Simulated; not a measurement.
# Magnons of CaFe₂As₂

CaFe₂As₂ in the orthorhombic space group Fmmm, with a = 5.488 Å, b = 5.495 Å and c = 11.802 Å. Magnons computed with PBEsol, from exchange couplings between the atomic moments.

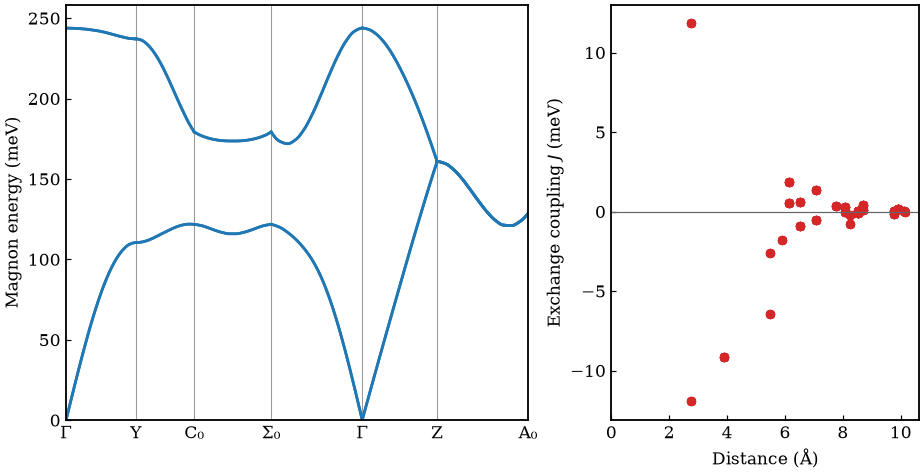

The order computed is antiferromagnetic, with moments of 2.17 μB on Fe. Of the magnetic orders that were compared for this material it has the lowest energy; the real crystal may still order differently. Four branches, one for each magnetic atom of the cell and coinciding in pairs, reach up to 243.8 meV, at Γ. From Γ towards Y the energy starts out roughly in proportion to the wavevector, as it should in an antiferromagnet. The right-hand panel shows the strongest couplings. The largest, −11.9 meV between Fe atoms 2.75 Å apart, favours antiparallel moments. Energies are minus the sum of J e·e′ over all pairs, each counted twice, with unit vectors e. The path runs in the Brillouin zone of the magnetic cell, which is smaller than that of the crystal. The calculation is adiabatic: no gap from magnetic anisotropy, and no damping, which in a metal can wash out the upper branches.

The run (SCF, exchange couplings and bands, from a saved state, PBEsol, spin-polarised, CaFe2As2, 10 atoms, k-mesh 10×5×10, cutoff 420 eV) took 63 min on 8 threads of Intel Xeon at 2.70GHz, shared host. The earlier runs whose files it reads are not counted.
